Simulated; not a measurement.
**LaB2Rh3 (P6/mmm): electron–phonon coupling and resistivity**

Aim: how strongly do electrons couple to phonons in LaB2Rh3 (P6/mmm), and what resistivity does that give?

Calculated with an electronic-structure code; DFT PBEsol, scalar-relativistic, plane waves, PAW.

**Measured values to reproduce.**

“Role of electronic correlations in the Kagome lattice superconductor LaRh3B2” (2022, arxiv:2212.02899) reports for LaRh3B2, by heat capacity (arc-melted polycrystal): Sommerfeld coefficient γ (normal-state Sommerfeld coefficient extrapolated to T=0) 11.8 mJ/(mol K²).

**1. The structure**

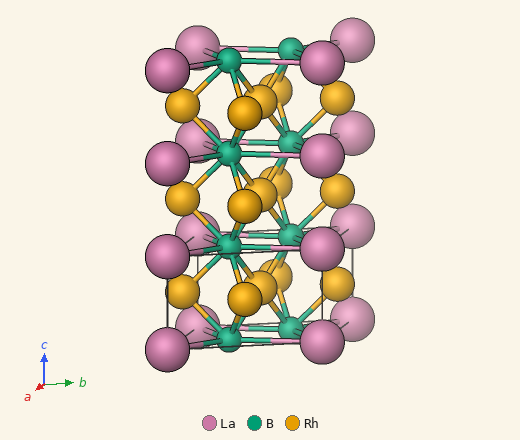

The starting structure, seen slightly off an axis (lanthanum pink, boron teal, rhodium orange). 1×1×3 cells are drawn. Some periodic images of atoms are drawn too.

**2. Relaxing cell and atoms**

The structure is brought to rest under this functional.

input.yaml reads:

```yaml
crystal:
  lattice:
    - [5.483, 0.0, 0.0]
    - [-2.7415, 4.748417289, 0.0]
    - [0.0, 0.0, 3.141]
  atoms:
    - { symbol: La, position: [0.0, 0.0, 0.0] }
    - { symbol: B, position: [0.3333333333, 0.6666666667, 0.0] }
    - { symbol: B, position: [0.6666666667, 0.3333333333, 0.0] }
    - { symbol: Rh, position: [0.5, 0.0, 0.5] }
    - { symbol: Rh, position: [0.5, 0.5, 0.5] }
    - { symbol: Rh, position: [0.0, 0.5, 0.5] }
kpoints:
  mp_grid: { grid: [6, 6, 8] }
hamiltonian:
  xc: pbesol
scf:
  occupations: { method: gaussian, width: 0.1 }
output:
  forces: true
  stress: true
  eigenvalues: true
relax:
  adjacent_minimum: "off"
  f_tol: 0.005
  max_steps: 80
  cell: { stress_tol: 0.05 }
```

On the command line:

```bash
$ dft run input.yaml --threads 16 --pin off --max-ram 61440MiB --backend cuda --events-out ev --progress --plain --runs-dir out
```

Numbers of over 12 decimals in the logs are rounded to 6 here.

The log of the run:

```text
Engine: dft, aarch64-unknown-linux-gnu
Pseudopotentials: kind: paw
Pseudopotential: La, paw, valence charge 11, recommended cutoff 420 eV (normal), La.paw
Pseudopotential: B, paw, valence charge 3, recommended cutoff 420 eV (normal), B.paw
Pseudopotential: Rh, paw, valence charge 17, recommended cutoff 420 eV (normal), Rh.paw
Functional definition: PBEsol
  exchange = pbesol_x
  correlation = pbesol_c
concurrent solve slots: 12 of 16 are kept, ahead of what memory takes: no pass of the eigensolver takes more rounds on 12
[...]
Crystal: 6 atoms, lattice volume = 81.778 Å³
Basis set: ecut = 420 eV, 1565 PW (Γ), exchange–correlation on 80×80×48 points (8 copies of the dense FFT grid, shifted against one another)
Bands: 41, of which v1, the nominal top of the filled ones, is band 34 counted from 1 (33 counted from 0)
Symmetry: 24 space group operations
Space group: P6/mmm (ITA 191), of the structure as read, at distance tolerance 4.3e-5 Å
k-points: 35 of 288
Non-local potential: La, projectors of the file, l = 0: 3, l = 1: 2, l = 2: 2, l = 3: 3
Non-local potential: B, projectors of the file, l = 0: 2, l = 1: 2, l = 2: 1
Non-local potential: Rh, projectors of the file, l = 0: 3, l = 1: 2, l = 2: 2, l = 3: 1
PAW form: soft (Blöchl's): semilocal exchange-correlation on the pseudo side does not see the compensation charge
PAW frozen core: La, regenerated for the run's functional, and the local potential with it (the file was generated under x = pbe(κ = 0.804, μ = 0.219515), c = pbe(β = 0.066725))
PAW frozen core: B, regenerated for the run's functional, and the local potential with it (the file was generated under x = pbe(κ = 0.804, μ = 0.219515), c = pbe(β = 0.066725))
PAW frozen core: Rh, regenerated for the run's functional, and the local potential with it (the file was generated under x = pbe(κ = 0.804, μ = 0.219515), c = pbe(β = 0.066725))
PAW one-centre angular grid: La, 590 points (default); XC on 64 Gauss nodes
PAW one-centre angular grid: B, 110 points (default); XC on 64 Gauss nodes
PAW one-centre angular grid: Rh, 590 points (default); XC on 64 Gauss nodes
Initial density: superposition of atomic densities (neutral atoms: chi_scale 0, normalization atom), corrected by the library's trained network
Initial wavefunctions: pseudopotential atomic-orbital guess
[...]
Functional: x = pbesol(κ = 0.804, μ = 0.123457), c = pbesol(β = 0.046)
SCF iter   1: F=—  HF=-25487.045687 eV  |F-HF|=—  |Δ(HF+E_count)|=         —  Δρ=6.38e-3  dr2=2.77e-2  ethr=1.77e-3  ⟨swp⟩=4.6  Hψ=4946  notcnv=0
preconditioner: auto → Kerker (q_TF=auto, 2.646 Å⁻¹)  [metal: Δε(μ)=0.040 eV  Ē_g=7.253 eV  σ=0.100 eV  W_gap=0.22  n_scr=26 (ndim 8)  ℏωp=26.6 eV  f_vac=0.000  D(μ)=3.02/eV (n_scr^D=26)]
SCF iter   2: F=—  HF=-25487.041159 eV  |F-HF|=—  |Δ(HF+E_count)|=   4.53e-3  Δρ=3.09e-3  dr2=5.85e-3  ethr=4.07e-5  ⟨swp⟩=2.2  Hψ=2541  notcnv=0
[...]
SCF iter   6: F=-25487.039461 eV  HF=-25487.039462 eV  |F-HF|=2.67e-8  |Δ(HF+E_count)|=   2.49e-7  Δρ=7.74e-6  dr2=6.10e-8  ethr=1.47e-10  ⟨swp⟩=8.4  Hψ=6786  notcnv=0
SCF 1 converged in 6 iterations: F = -25487.039461 eV  dr2 = 6.10e-8
  greatest PAW one-centre occupation: 1.000 electrons in one spin orbital (limit 2), on the Rh atom at site 5 (counted from 0), in its partial waves of l = 0
relax step   1: F+E_penalty+E_count = -25487.03946147 eV  Δ(F+E_penalty+E_count) = +0.000e0 eV  max|allowed force component| = 8.018e-17 eV/Å  Δτ_max = 0.0000 Å  P = -4.370 GPa  Ω = 81.778 Å³  (6 SCF iters, dr2 threshold 1.00e-7 eV, accepted)
concurrent solve slots: 12 of 16 are kept, ahead of what memory takes: no pass of the eigensolver takes more rounds on 12
[...]
Crystal: 6 atoms, lattice volume = 79.057 Å³
Basis set: ecut = 420 eV, 1553 PW (Γ), exchange–correlation on 80×80×48 points (8 copies of the dense FFT grid, shifted against one another)
[...]
iter 1 solved again at ethr=1.69e-4 eV; its pass at ethr=3.10e-3 eV (dr2=1.15e-1 eV) is discarded
SCF iter   1: F=—  HF=-25487.069937 eV  |F-HF|=—  |Δ(HF+E_count)|=         —  Δρ=9.26e-3  dr2=1.16e-1  ethr=1.69e-4  ⟨swp⟩=1.0  Hψ=7530  notcnv=0
[...]
SCF 2 converged in 6 iterations: F = -25487.051991 eV  dr2 = 3.77e-8
[...]
SCF 3 converged in 6 iterations: F = -25487.063851 eV  dr2 = 1.30e-8
[...]
SCF 4 converged in 6 iterations: F = -25487.064041 eV  dr2 = 6.78e-10
[...]
SCF 5 converged in 6 iterations: F = -25487.064130 eV  dr2 = 8.21e-10
[...]
SCF 6 converged in 8 iterations: F = -25487.063199 eV  dr2 = 1.50e-15
[...]
basis re-selected at this cell: Δ(F+E_penalty+E_count) = +9.305e-4 eV, ΔP = -0.004 GPa vs the last step (what re-selecting the basis moved, of the pressure what is left beyond the Pulay correction that the steps carried, after the strain that the cell walked since its last selection, with what the two solves' SCF thresholds leave and, on support functions, any second-order correction that the steps lacked; it is no m [...]
SCF converged after 8 iterations
Free energy (F): -25487.063199 eV
Harris-Foulkes:  -25487.063199 eV  (|F-HF|=3.64e-12)
Internal energy: -25487.048747 eV  (E = F + TS)
E sigma→0 (E₀):  -25487.055973 eV
Entropy (-TS):   -0.014453 eV (-2.409 meV/atom)
Fermi energy:    18.517065 eV
--- Per-component energies (eV) ---
  E_band       = -342.106325
  E_kinetic    = 2014.841223
  E_local      = -6376.147380  (includes V_loc(G=0)·N_el)
  E_nonlocal   = 1190.196756
  E_hartree    = 2389.720417
  E_xc         = -868.143062
  E_vxc        = -1062.746892  (∫ρ·V_xc dr)
  E_paw        = -16052.766122  (= ΣΔE_a)
  E_vpaw       = -887.693355  (= ΣTr[D̂ρ^β])
  E_aug_tail   = 0.002486  (compensation charges beyond the density's cutoff)
  E_ewald      = -7785.780595
  E_core_change = 1.027530  (= ΣΔE_core)
  E_smearing   = -0.014453  (= −TS)
  E_closure    = -0.000000  (closes the sum)
  Σ components = -25487.063199   (vs F -25487.063199, Δ=0.00e0)
--- Forces (eV/Å), atoms counted from 1 ---
  atom   1  La     0.00000000     0.00000000     0.00000000
  atom   2  B      0.00000000    -0.00000000    -0.00000000
  atom   3  B     -0.00000000     0.00000000     0.00000000
  atom   4  Rh     0.00000000     0.00000000     0.00000000
  atom   5  Rh     0.00000000    -0.00000000     0.00000000
  atom   6  Rh    -0.00000000    -0.00000000     0.00000000
  max |Σ_I F_I| component: 2.78e-17 eV/Å
--- Stress (GPa, compression-positive) ---
       -0.002096       0.000000      -0.000000
        0.000000      -0.002096      -0.000000
       -0.000000      -0.000000      -0.008965
  P = ⅓ Tr σ = -0.0044 GPa (-0.044 kbar)
--- Band table (eV; the first three rows and the last of 35) ---
  k-point 0: bands = [... 30 lower, 17.3367, 17.5836, 18.5610, 18.5610, 19.0674, 19.1885, 19.6964, 20.6502, ... 3 higher]
  k-point 1: bands = [... 30 lower, 17.0653, 17.4211, 19.0726, 19.0933, 19.0933, 19.3578, 19.7730, 20.5338, ... 3 higher]
  k-point 2: bands = [... 30 lower, 16.9002, 17.0676, 18.7086, 18.8260, 18.8260, 19.0851, 19.9904, 19.9904, ... 3 higher]
  k-point 34: bands = [... 30 lower, 17.0516, 17.0657, 17.9159, 18.0383, 18.0383, 18.5542, 20.3754, 20.9425, ... 3 higher]
--- Relaxed structure (5 steps of the walk, 5 accepted, 1 SCFs on fresh bases) ---
  F+E_penalty+E_count = -25487.06319933 eV   max|allowed force component| = 1.095e-16 eV/Å   (the final SCF, on the basis selected at the relaxed cell)
  cell:  # Å, volume = 80.0913 Å³
    - [5.440951, 0, 0]
    - [-2.720476, 4.712002, -1.150611247643274e-18]
    - [0, -7.611104308879375e-19, 3.123955]
  atoms:
    - { symbol: La, position: [0, 0, 0] }
    - { symbol: B, position: [0.333333, 0.666667, 0] }
    - { symbol: B, position: [0.666667, 0.333333, 0] }
    - { symbol: Rh, position: [0.5, 0, 0.5] }
    - { symbol: Rh, position: [0.5, 0.500000, 0.5] }
    - { symbol: Rh, position: [5.555153270982613e-17, 0.500000, 0.5] }
```

The job ended after 3.8 s (1 × NVIDIA GB200 with 16 threads of Arm Neoverse V2, shared host; peak memory 1.2 GiB).

The steps of the relaxation:

```
step  energy less that of the first step (eV)  largest force component (eV/Å)  pressure (GPa)  volume (Å³)
   1                                   0.0000                          0.0000           -4.37        81.78
   2                                  -0.0125                          0.0000            3.07        79.06
   3                                  -0.0244                          0.0000           -0.23        80.19
   4                                  -0.0246                          0.0000           -0.08        80.13
   5                                  -0.0247                          0.0000            0.00        80.09
   6                                  -0.0237                          0.0000            0.00        80.09
```

The log counts 1 steps on a newly chosen plane-wave basis, not all of them marked here; energy and pressure can jump at such steps.

Forces are held to the 24 operations that the run works with; a distortion that breaks them can't arise in this run.

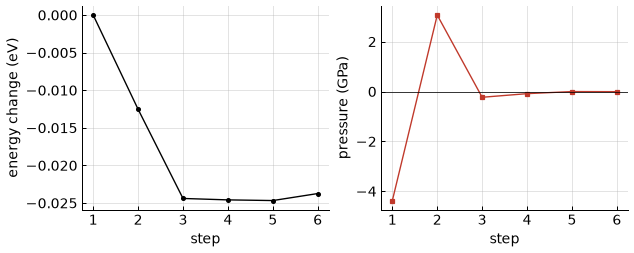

Energy and pressure along the relaxation.

```
conventional cell, symmetrised  before  after  change
                         a (Å)   5.483  5.441  -0.8 %
                         b (Å)   5.483  5.441  -0.8 %
                         c (Å)   3.141  3.124  -0.5 %
              volume (Å³/atom)   13.63  13.35  -2.1 %
```

Final coordinates:

```xyz
6
Lattice="5.4410 0.0000 0.0000 -2.7205 4.7120 0.0000 0.0000 0.0000 3.1240" Properties=species:S:1:pos:R:3 pbc="T T T"
La    0.0000    0.0000    0.0000
B     0.0000    3.1413    0.0000
B     2.7205    1.5707    0.0000
Rh    2.7205    0.0000    1.5620
Rh    1.3602    2.3560    1.5620
Rh   -1.3602    2.3560    1.5620
```

This step gave:

```yaml
pressure: -0.004385 GPa
volume_per_atom: 13.35 Å³/atom
metallic_on_mesh: yes
gap_on_the_k_mesh: 0 eV
```

The largest force is now zero by symmetry and the largest stress component 0.0090 GPa.

**3. Relaxing tightly for phonons**

No force is left; the cell is relaxed once more with another smearing and tight thresholds.

Edit input.yaml of step 2 so:

```diff
@@ -2,5 +2,5 @@
   lattice:
-    - [5.483, 0.0, 0.0]
-    - [-2.7415, 4.748417289, 0.0]
-    - [0.0, 0.0, 3.141]
+    - [5.4409512447, 0.0, 0.0]
+    - [-2.7204756223, 4.7120019986, 0.0]
+    - [0.0, 0.0, 3.1239552763]
   atoms:
@@ -17,3 +17,3 @@
 scf:
-  occupations: { method: gaussian, width: 0.1 }
+  occupations: { method: methfessel_paxton, width: 0.2 }
 output:
@@ -24,4 +24,4 @@
   adjacent_minimum: "off"
-  f_tol: 0.005
-  max_steps: 80
-  cell: { stress_tol: 0.05 }
+  f_tol: 0.001
+  max_steps: 60
+  cell: { stress_tol: 0.01 }
```

The log of the run:

```text
[the first part of the log is left out]
  E_closure    = -0.000000  (closes the sum)
  Σ components = -25487.056515   (vs F -25487.056515, Δ=0.00e0)
[...]
--- Stress (GPa, compression-positive) ---
       -0.000165      -0.000000      -0.000000
       -0.000000      -0.000165      -0.000000
       -0.000000      -0.000000       0.000856
  P = ⅓ Tr σ = 0.0002 GPa (0.002 kbar)
--- Band table (eV; the first three rows and the last of 35) ---
[...]
--- Relaxed structure (4 steps of the walk, 3 accepted, 1 SCFs on fresh bases) ---
[...]
cell:  # Å, volume = 80.0975 Å³
    - [5.438161, -2.8852680653310287e-11, 0.0]
    - [-2.719081, 4.709586, 0.0]
    - [0.0, 0.0, 3.127405]
  atoms:
    - { symbol: La, position: [0, 0, 0.0] }
    - { symbol: B, position: [0.333333, 0.666667, 0.0] }
    - { symbol: B, position: [0.666667, 0.333333, 0.0] }
    - { symbol: Rh, position: [0.500000, 0.0, 0.5] }
    - { symbol: Rh, position: [0.5, 0.5, 0.5] }
    - { symbol: Rh, position: [0.0, 0.500000, 0.5] }
```

Wall time 3.2 s (1 × NVIDIA GB200 with 16 threads); peak memory 1.2 GiB.

Relaxation path:

```
step  energy less that of the first step (eV)  largest force component (eV/Å)  pressure (GPa)  volume (Å³)
   1                                   0.0000                          0.0000            0.00        80.09
   2                                   0.0000                          0.0000            0.06        80.07
   3                                   0.0000                          0.0000           -0.14        80.15
   4                                   0.0000                          0.0000            0.00        80.10
   5                                   0.0000                          0.0000            0.00        80.10
```

The log counts 1 steps on a newly chosen plane-wave basis, not all of them marked here; energy and pressure can jump at such steps. Relaxation step 3 was tried and not accepted.

```
conventional cell, symmetrised  before  after  change
                         a (Å)   5.441  5.438  -0.1 %
                         b (Å)   5.441  5.438  -0.1 %
                         c (Å)   3.124  3.127  +0.1 %
              volume (Å³/atom)   13.35  13.35  +0.0 %
```

Numbers from this step:

```
pressure : 1.75e-4 GPa
```

The largest force is now zero by symmetry and the largest stress component 8.6e-4 GPa, small enough for phonons.

(Continued in part 2 of 4.)

[Logs are printed without paths, hosts, clocks, repeated set-up lines and the standing remarks that a program may print on its own settings, such as how far it seeks lower states.]

[Hosts, paths, dates, database ids (printed as entryN), source tags and the programs' standing remarks are cut or masked in the printed files.]
